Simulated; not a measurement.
# P_S in ZnS (F-43m), charge +1, part 2 of 2

Aim: the structure, spin and electronic states of P_S in ZnS (F-43m) with charge +1. The model is a cell of 54 host atoms with 1 S taken out and 1 P put in.

Plane-wave PAW DFT, r2SCAN; relaxation and single points of a defect supercell at fixed charge in a uniform background.

So far: The starting structure; Geometry, r2SCAN.

## (2) Geometry, r2SCAN (continued)

Level of this step: plane-wave PAW DFT, r2SCAN; relaxation of all atoms of a defect supercell at fixed charge in a uniform background; PAW set soft_1.

The steps of the relaxation:

```
step  energy less that of the first step (eV)  largest force component (eV/Å)
   1                                   0.0000                          0.8299
   2                                  -0.4721                          0.4134
   3                                  -0.4407                          0.7752
   4                                  -0.6523                          0.0894
   5                                  -0.6564                          0.0268
   6                                  -0.6571                          0.0115
   7                                  -0.6571                          0.0044
   8                                  -0.6571                          0.0051
   9                                  -0.6572                          0.0055
  10                                  -0.6572                          0.0096
  11                                  -0.5326                          0.6251
  12                                  -0.6573                          0.0096
  13                                  -0.6576                          0.0198
  14                                  -0.6579                          0.0222
  15                                  -0.4849                          0.7179
  16                                  -0.6581                          0.0188
```

Relaxation steps 3, 11, 15 were tried and not accepted.

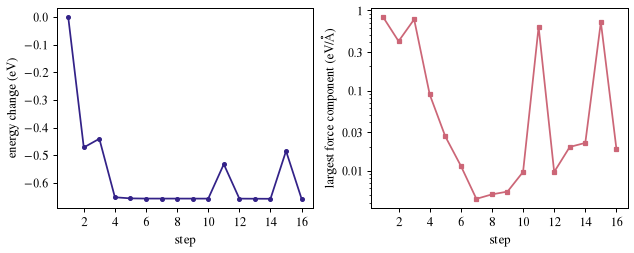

Energy and largest force along the relaxation.

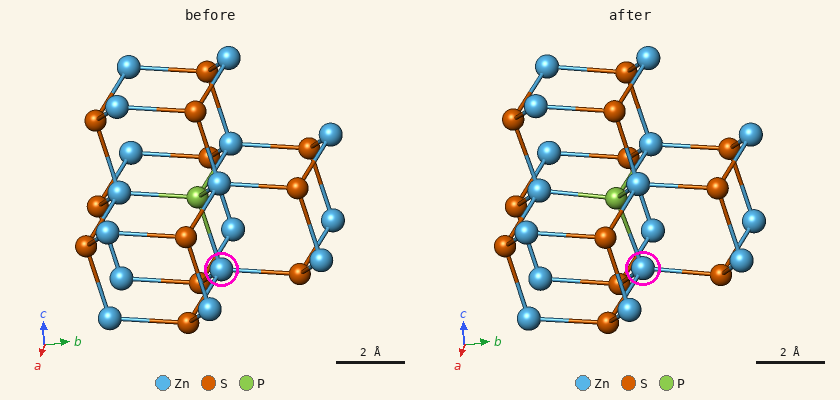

Before and after: the atoms that start within 5 Å of the centre. Zn33, which moves most, is ringed if it is among them.

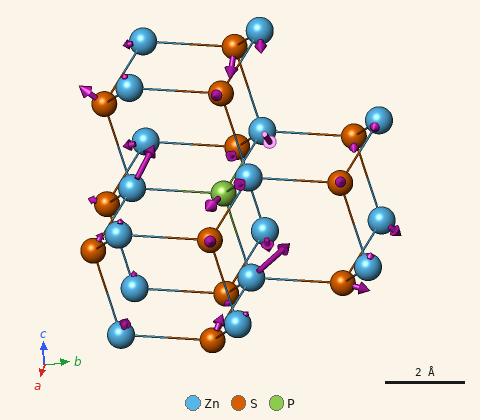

Displacements in the relaxation from the typed sites near the centre, exaggerated, the mean shift taken out; the longest in the cell stands for 0.09 Å.

The atoms that moved most (Å, from the sites as typed, ahead of the random displacement, the mean shift of all atoms taken out):

```
atom      dx      dy      dz  length
Zn33   0.058  -0.066  -0.035   0.094
Zn17  -0.029  -0.069  -0.023   0.079
Zn29   0.057  -0.029  -0.041   0.076
 P10  -0.020   0.041   0.027   0.053
 S48  -0.030   0.007   0.033   0.045
  S6   0.002   0.036  -0.023   0.043
Zn35  -0.028  -0.013  -0.016   0.034
 S14   0.014  -0.018   0.025   0.034
```

The largest force component ends at 0.0188 eV/Å, within the tolerance of 0.02 eV/Å. The energy fell by 0.66 eV, counted from the randomly displaced start.

Neighbours of P10 at the end:

```
atom  distance (Å)
Zn35         2.274
Zn29         2.291
Zn33         2.320
Zn17         2.422
 S26         3.747
 S22         3.755
 S28         3.791
 S48         3.800
 S12         3.814
 S16         3.822
  S4         3.828
  S8         3.838
  S6         3.843
 S52         3.844
 S14         3.852
```

## (3) Levels and charges at this geometry

Defect states can disperse in a cell of this size, so the energy is taken again at a 2×2×2 shifted mesh, on the relaxed structure. This run also reports how far each state near the gap is spread.

The sampling is now a 2×2×2 shifted mesh.

qp1.point/input.yaml reads:

```yaml
crystal:
  checkpoint: "../qp1.relax.run"
  host: checkpoint
total_charge: 1
basis:
  ecutwfc: 500
  xc_grid: 2
hamiltonian:
  xc: r2scan
  pseudopotentials: { kind: paw, paw: { folder: soft_1 } }
kpoints:
  mp_grid: { grid: [2, 2, 2], shift: [0.5, 0.5, 0.5] }
scf:
  occupations: { method: fermi_dirac, width: 0.01 }
  max_iter: 60
output:
  forces: true
  eigenvalues: true
  charged_corrections:
    epsilon: 6.09
    static_epsilon: 9.21
    defect_position: [0.25, 0.583333, 0.583333]
  eigenstates: { localisation: true }
  populations: true
  band_densities: [{ bands: [v1, v1] }, { bands: [c1, c1] }]
  write_density: true
  write_potential: true
  volumetric_format: npy
checkpoint:
  read: "../qp1.relax.run"
  write: "../qp1.point.run"
  compress: false
  write_wavefunctions: false
  write_every: 100000
```

On the command line:

```console
dft run input.yaml --threads 4 --pin off --max-ram 15073MiB --backend cpu --events-out ev --progress --plain --runs-dir out
```

Numbers of over 12 decimals in the logs are rounded to 6 here.

What it wrote:

```text
[...]
crystal.checkpoint: the structure is that of <dir>, a `relax` run, at its step 16: its result, under r2scan at a charge of 1 e; 54 atoms read, 0 with a starting moment; crystal.structure_sha256 for this input is
[...]
Crystal: 54 atoms, lattice volume = 1057.178 Å³
Basis set: ecut = 500 eV, 26813 PW (Γ), exchange–correlation on 180×180×180 points (8 copies of the dense FFT grid, shifted against one another)
Bands: 296, of which v1, the nominal top of the filled ones, is band 242 counted from 1 (241 counted from 0)
Symmetry: 1 space group operations
[...]
k-points: 4 of 8 (time reversal used)
[...]
Stability of the state it starts from, as read at its close in the unpolarized treatment: not read negative (Ritz values of 1 − χ₀K, real part plus size of imaginary part, from 0.88 to 1.2, by its mixing steps under no symmetry)
[...]
SCF iter  11: F=-114159.441094 eV  HF=-114159.441094 eV  |F-HF|=6.04e-8  |Δ(HF+E_count)|=   2.69e-8  Δρ=1.84e-6  dr2=8.10e-8  dr2_τ=3.45e-10  ethr=2.07e-11  ⟨swp⟩=22.5  Hψ=12227  notcnv=0
SCF 1 converged in 11 iterations: F = -114159.441094 eV  dr2 = 8.10e-8
[...]
SCF converged after 11 iterations
Free energy (F): -114159.441094 eV
[...]
Internal energy: -114159.437767 eV  (E = F + TS)
E sigma→0 (E₀):  -114159.439430 eV
Entropy (-TS):   -0.003327 eV (-0.062 meV/atom)
Fermi energy:    5.553076 eV
[...]
--- Forces (eV/Å), atoms counted from 1 ---
  atom   1  Zn     0.02503193     0.01681544     0.00607266
  atom   2  S     -0.03306546    -0.02793180    -0.02480694
  [... 1 atom left out ...]
  atom   4  S      0.03313847    -0.02306994     0.00546483
  [... 5 atoms left out ...]
  atom  10  P      0.29027256    -0.20971540    -0.02101564
  [... 6 atoms left out ...]
  atom  17  Zn    -0.03166715     0.17390120     0.07803653
  [... 4 atoms left out ...]
  atom  22  S      0.06977423    -0.07979748    -0.05307909
  [... 3 atoms left out ...]
  atom  26  S      0.01646072    -0.07404836    -0.02300915
  [... 2 atoms left out ...]
  atom  29  Zn    -0.25246460     0.16566687    -0.07750595
  [... 3 atoms left out ...]
  atom  33  Zn    -0.19066950     0.07291272     0.08719238
  [... 1 atom left out ...]
  atom  35  Zn     0.04129617     0.04211386     0.03545356
  [... 12 atoms left out ...]
  atom  48  S      0.04323240    -0.03205255    -0.09859566
  [... 3 atoms left out ...]
  atom  52  S      0.00368358    -0.06795857    -0.00356582
  [... 2 atoms left out ...]
  max |Σ_I F_I| component: 1.09e-3 eV/Å
--- Charged-cell corrections in eV (Makov–Payne, q = +1.000 e, ε = 6.090 of the electrons, 9.210 with the ions) ---
[...]
E_corr1          = +0.335193  (monopole, q²α_M/2εL)
  F Makov-Payne    = n/a  (the rows are of the electrons' constant alone; dft place-levels tells what screens the charge)
[...]
--- Band table (eV) ---
[...]
[... further k-points left out ...]
--- Löwdin populations: 54 sites ---
  site symbol       q [e]
     0     Zn     10.6716
     1      S      7.1082
  [... 1 atom left out ...]
     3      S      7.1030
  [... 5 atoms left out ...]
     9      P      6.2055
  [... 6 atoms left out ...]
    16     Zn     10.6807
  [... 4 atoms left out ...]
    21      S      7.0651
  [... 3 atoms left out ...]
    25      S      7.0621
  [... 2 atoms left out ...]
    28     Zn     10.6762
  [... 3 atoms left out ...]
    32     Zn     10.6772
  [... 1 atom left out ...]
    34     Zn     10.6762
  [... 12 atoms left out ...]
    47      S      7.0660
  [... 3 atoms left out ...]
    51      S      7.0702
  [... 2 atoms left out ...]
  spilling = 0.010493 (of n_electrons = 484.000000)
--- Band densities, each state counted as filled ---
  window                                       electrons  max residual (eV)  cut levels
  bands: [v1, v1]                               2.000000             1.8e-5           0
  bands: [c1, c1]                               2.000000             1.5e-4           0
```

Wall time 3.9 min (4 threads of Arm Neoverse V1, shared host); peak memory 7.1 GiB; 14 min of CPU time.

Under r2SCAN at a 2×2×2 shifted mesh the largest force component on this structure is 0.29 eV/Å, so it isn't at rest in these settings.

From eigenstates.tsv, first k-point; energies on the run's zero. The participation number counts the atoms that a state is spread over, of 54; bands count from 0.

```
spin  band  energy (eV)  occupation  participation  largest share on  share
both   235        4.930        2.00           33.8               S38   0.06
both   236        4.988        2.00           35.9               S50   0.05
both   237        4.992        2.00           35.9               S54   0.05
both   238        5.247        2.00           27.2               P10   0.12
both   239        5.287        2.00           28.2               P10   0.11
both   240        5.301        2.00           10.4               P10   0.26
both   241        5.646        0.00           20.5               P10   0.16
both   242        5.725        0.00           13.0               P10   0.23
both   243        8.785        0.00           52.4               Zn1   0.02
both   244        9.486        0.00           52.7               Zn7   0.02
both   245        9.647        0.00           51.7               Zn7   0.03
```

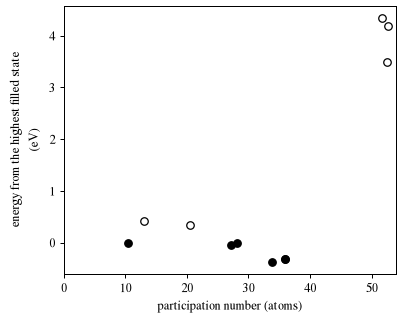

States next to the filling edge at the first k-point: energy against spread. Filled marks are occupied, open marks empty.

Valence electrons by atom (Löwdin), nearest atoms first, with the excess over far atoms of the same element, which can also hold differences between inequivalent host sites (the log counts sites from 0):

```
atom  distance from the centre (Å)  electrons  excess
 P10                          0.05      6.206       -
Zn35                          2.30     10.676   0.006
Zn29                          2.31     10.676   0.006
Zn33                          2.32     10.677   0.007
Zn17                          2.37     10.681   0.010
 S48                          3.77      7.066  -0.046
 S26                          3.78      7.062  -0.050
 S22                          3.80      7.065  -0.047
```

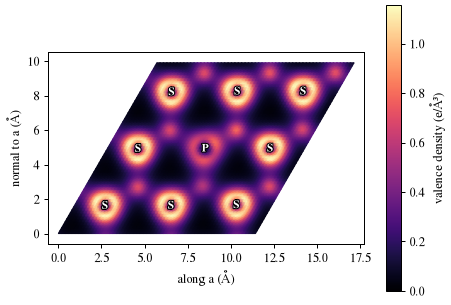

Valence density in the ac plane at fractional y = 0.583, through the centre, with atoms of S and P within 0.45 Å of it. It is the smooth field of the valence electrons, not physical close to the nuclei.

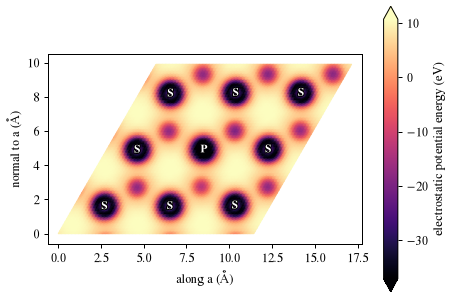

Electrostatic potential energy in the ac plane at fractional y = 0.583, through the centre, with atoms of S and P within 0.45 Å of it. With pseudopotentials it is smooth inside the atoms' cores, unlike the true potential.

From the caveats of place-levels on the r2SCAN run of this state at a 2×2×2 shifted mesh, each cut to its opening words:

- charge +1: it parts from the run at its places by a charge that spreads by about 2.2 Å along one vector (1.6 Å or more is wide), by the spins about the atoms, where the [...]
- charge +1: a band-filling correction moves a carrier to the host's band edge, which changes its energy by -0.075 eV
- charge +1: its alignment with the host at atomic sites is doubtful: the mean over the far sites moves by -0.0761 eV from their farther parts to their nearer, more than [...]

## (4) Summary of results

| Property | Result |
| --- | --- |
| charge | +1 |
| total moment | none, the run has no spin polarisation |
| energy gained in the first finished relaxation of this state as set up | 0.66 eV, from the randomly displaced start |
| largest displacement from the ideal sites | 0.09 Å |
| neighbours of P10 | Zn 2.27, Zn 2.29, Zn 2.32, Zn 2.42, S 3.75, S 3.75, S 3.79, S 3.80, S 3.81 Å |
| move of P10 off its site | 0.05 Å |
| states at the filling edge | filled in part |

What this shows: At charge +1 the cell relaxes by 0.66 eV from its start (a figure that depends in part on that start) in its first finished relaxation; after the last one (r2SCAN) atoms stand up to 0.09 Å from the ideal sites. place-levels (r2SCAN) holds charge +1 at 0 μB (lowest) and 2 μB (0.04 eV over the lowest), and puts (+1/0) at 0.00 eV (with band filling) above the valence top, with a gap of 2.70 eV. The energy fell by 0.658 eV from the randomly displaced start; against the sites as typed, Zn33 ends farthest off, by 0.09 Å, once the mean shift is taken out. Against a neutral run at the same places, place-levels reads the difference in charge as wide (2.24 Å where it is widest against the cell, wide from 1.62 Å); the carrier so read can be that of either run. Under r2SCAN at a 2×2×2 shifted mesh, some levels at the filling edge are filled in part, under a smearing of 0.01 eV. Under r2SCAN at a 2×2×2 shifted mesh, the place-levels run that reads this state adds a band-filling term of -0.07 eV, which it does where it finds carriers beyond a band edge of the host. Limits: r2SCAN makes the gap too small and tends to spread out bound carriers; force components of up to 0.29 eV/Å remain in a run at the final settings.

[Logs are printed without paths, hosts, clocks, repeated set-up lines and the standing remarks that a program may print on its own settings, such as how far it seeks lower states.]

[Hosts, paths, dates, database ids (printed as entryN), source tags and the programs' standing remarks are cut or masked in the printed files.]

[A defect's name tells the site on which it was built; relaxed atoms can leave that site.]

[For some hosts the program warned that the k-mesh of the response run may be too coarse for force constants and the static dielectric constant; such warnings are not shown here.]
